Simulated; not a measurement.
Run report: RuO$_{4}$, single-point calculation

The run: single-point calculation of RuO$_{4}$, multiplicity 7. Method and program: UKS B2PLYP/STO-3G.

Some settings of this run were made unusual or wrong on purpose. The geometry comes from this level: PBE-D4/def2-SVP. Figures and captions count atoms from 1; the log counts them from 0 in places.

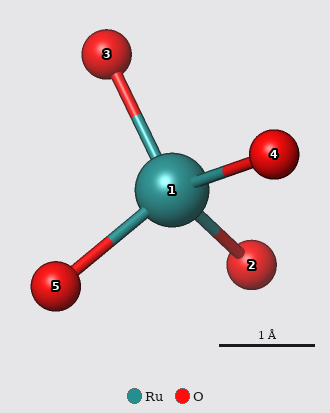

Figure 1. The structure (ball-and-stick view, seen at a tilt; atoms are numbered from 1 in the order of the input). Sticks mark near contacts. Bond lengths as drawn: O–Ru 1.69 Å.

**Input file**
```yaml
crystal:
  periodic: [false, false, false]
  atoms:
    - {symbol: Ru, position_ang: [-0.000002, -0.000000, -0.000000]}
    - {symbol: O, position_ang: [0.010558, -0.017960, 1.694309]}
    - {symbol: O, position_ang: [1.593972, 0.010469, -0.574679]}
    - {symbol: O, position_ang: [-0.806061, 1.387165, -0.545125]}
    - {symbol: O, position_ang: [-0.798478, -1.379674, -0.574506]}
basis:
  gaussian: {orbitals: STO-3G}
magnetization: {spin_polarized: true, initial_magnetization: 6}
hamiltonian: {xc: {name: B2PLYP}}
output: {forces: true}
```

Machine: 2 threads of Intel Xeon, 163 GiB of memory available, shared host.

Launch command:
```bash
dft run in.yaml --threads 2 --pin off --events-out ev --progress --plain --max-ram 4352MiB
```

**The program's output**
```
Functional definition: B2PLYP
  name "B2PLYP"
  cite "Grimme, J. Chem. Phys. 124, 034108 (2006) doi:10.1063/1.2148954"
  cite "Becke, Phys. Rev. A 38, 3098 (1988) doi:10.1103/PhysRevA.38.3098"
  cite "Lee, Yang & Parr, Phys. Rev. B 37, 785 (1988) doi:10.1103/PhysRevB.37.785"
  parameter a = 0.53
  parameter c = 0.27
  exchange = (1 - a)*b88_x + a*exact_x
  correlation = (1 - c)*lyp_c + c*(mp2_os + mp2_ss)
628 factors; integrals over basis functions are off by at most 8.0e-4 eV
mean field evaluation 1: about -127758.7756 eV, gradient 2.4e1 eV
mean field evaluation 2: about -127758.8591 eV, gradient 2.4e1 eV
mean field evaluation 4: about -127763.1627 eV, gradient 2.6e0 eV
mean field evaluation 8: about -127763.3528 eV, gradient 3.0e-1 eV
mean field evaluation 16: about -127763.3785 eV, gradient 5.8e-3 eV
mean field evaluation 32: about -127763.6054 eV, gradient 5.2e-3 eV
mean field evaluation 64: about -127763.6039 eV, gradient 1.0e-1 eV
mean field evaluation 96: about -127763.6053 eV, gradient 1.9e-2 eV
mean field evaluation 128: about -127763.5479 eV, gradient 4.0e-1 eV
mean field -127763.60537066 eV, -4695.2258960895 hartree, gradient 4.0e-6 eV, S^2 12.091670; 10 other end points of the search recorded, 0 dependent functions left out
18 core orbitals not correlated: weight in the atoms' cores, before any rotation towards them, 1.000 or more for the frozen orbitals, at most 0.000 for the correlated occupied ones
reference -127763.60548534 eV, -4695.2259003040 hartree; 23, 17 occupied and 6, 12 virtual orbitals, 628 factors
second order -12.68342034 eV of doubles, -0.00000000 eV of singles
the calculation of the forces begins
WARN: the results are in doubt because the forces break the atoms' symmetry
Total energy: -127767.03000883 eV, -4695.3517492211 hartree
Atom 0 at    -0.000002    -0.000000    -0.000000 Å, force     1.153816     2.046524    -1.639247 eV/Å
Atom 1 at     0.010558    -0.017960     1.694309 Å, force     0.992356     0.214583     7.587549 eV/Å
Atom 2 at     1.593972     0.010469    -0.574679 Å, force     4.715223    -0.032078    -0.841392 eV/Å
Atom 3 at    -0.806061     1.387165    -0.545125 Å, force    -2.816523     3.400184    -1.857102 eV/Å
Atom 4 at    -0.798478    -1.379674    -0.574506 Å, force    -4.044873    -5.629213    -3.249808 eV/Å
Dipole moment:    -0.039120    -0.069394     0.055589 e Å
In doubt: the forces break the atoms' symmetry
```

**Outcome**

| quantity | value |
| --- | --- |
| outcome | converged |
| total energy | −127767.0300 eV |
| mean-field energy | −127763.6055 eV |
| ⟨S²⟩ | 12.092 |
| SCF solution under orbital rotations | stable |
| largest force (length of the vector) | 7.656 eV/Å |
| dipole moment | 0.47 D |
| wall time | 19 s (CPU time 35 s) |
| peak memory | 0.34 GiB |

**What went wrong**

This input holds a deliberate fault: spin. The program still converged, but the numbers can't be taken as results for the intended system.
